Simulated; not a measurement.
**Sc⁺: atomic calculation**

- system: Sc⁺ (Z = 21, 20 electrons) in the configuration [Ar] 3d1 4s1 (3d3/2: 1).
- method: Dirac Kohn-Sham, PBE, spin-unpolarised, spherical densities, point nucleus (the in-house radial solver)

**The input**
```
Z 21
configuration [Ar] 3d1 4s1
relativity Dirac
functional pbe,pbe
spin unpolarised
j_filling energy
nucleus point
c 137.035999084
```

Energies in input and log are in hartree, lengths in bohr.

**Log**
```
1s1/2   1   2.0000        -161.83285096
2s1/2   1   2.0000         -17.68459879
2p1/2   1   2.0000         -14.63583603
2p3/2   1   4.0000         -14.46523146
3s1/2   1   2.0000          -2.27919078
3p1/2   1   2.0000          -1.50477524
3p3/2   1   4.0000          -1.48603909
3d3/2   1   1.0000          -0.36683624
3d5/2   1   0.0000          -0.36562511
4s1/2   1   1.0000          -0.35740182
Etot -763.809944228521
Ekin 770.540768085012
Encl -1810.4323504028416
Eh 314.81778880907996
Exc -38.73615071977143
err 1.930652942494472e-09
it 14
```

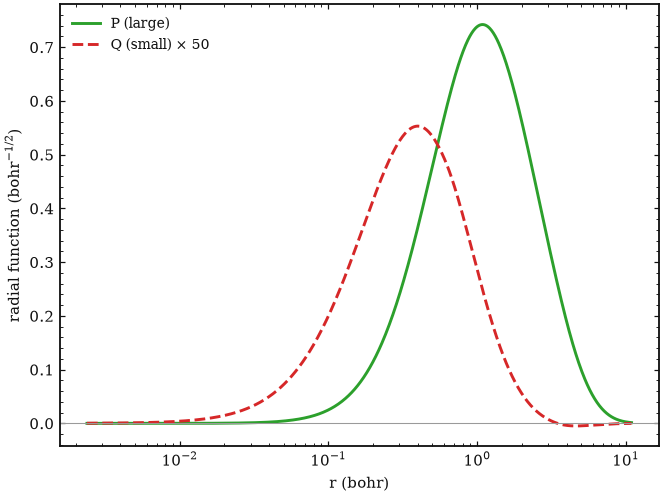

The large and small radial components of the 3d3/2 spinor. The spinor has κ = 2: the large component has l = 2 and 0 radial nodes, the small one has l = 1. The small component carries 0.0083 % of the norm; ⟨r⟩ = 1.70 bohr and the eigenvalue is −9.98 eV.

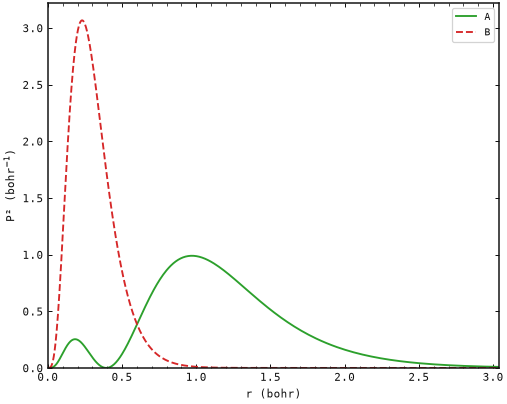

The radial probability densities P² (large components) of 3p3/2 and 2p1/2. A is 3p3/2; B is 2p1/2. 2p1/2: outer maximum at 0.231 bohr, ⟨r⟩ = 0.306 bohr, 0 nodes, eigenvalue −398.3 eV; 3p3/2: outer maximum at 0.971 bohr, ⟨r⟩ = 1.17 bohr, 1 node, eigenvalue −40.4 eV.

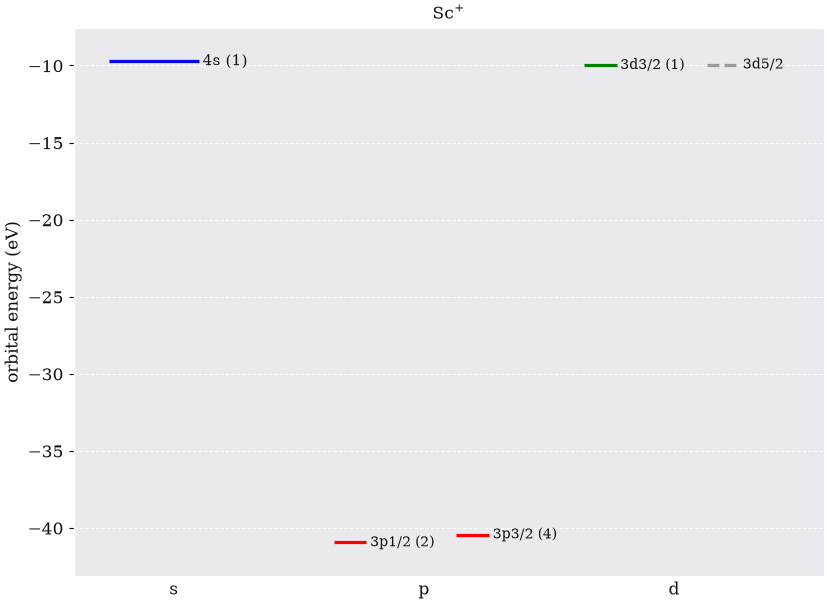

The outer levels are drawn (occupations in brackets, the lower j at the left of each column, empty levels dashed). The highest occupied level is 4s at −9.73 eV. From the top down the occupied levels run 4s (−9.73 eV), 3d3/2 (−9.98 eV), 3p3/2 (−40.4 eV), 3p1/2 (−40.9 eV). The lowest empty level drawn is 3d5/2 at −9.95 eV, below the highest occupied one, so this filling isn't the aufbau one. Spin-orbit splittings: 3d 0.0330 eV, 3p 0.510 eV. The order isn't aufbau: the empty 3d5/2 level lies under the highest occupied one.

**Summary**

| quantity | value |
| --- | --- |
| outcome | converged |
| total energy | −763.809944 hartree |
| kinetic energy | 770.540768 hartree |
| electron–nucleus energy | −1810.4324 hartree |
| Hartree energy | 314.817789 hartree |
| exchange–correlation energy | −38.736151 hartree |
| radius at density 0.001 e/bohr³ | 4.27 bohr |
| SCF iterations | 14 |
| hardware | 1 CPU thread, shared host |

Cost: the run behind this took 0.09 s on one thread (processor not recorded).
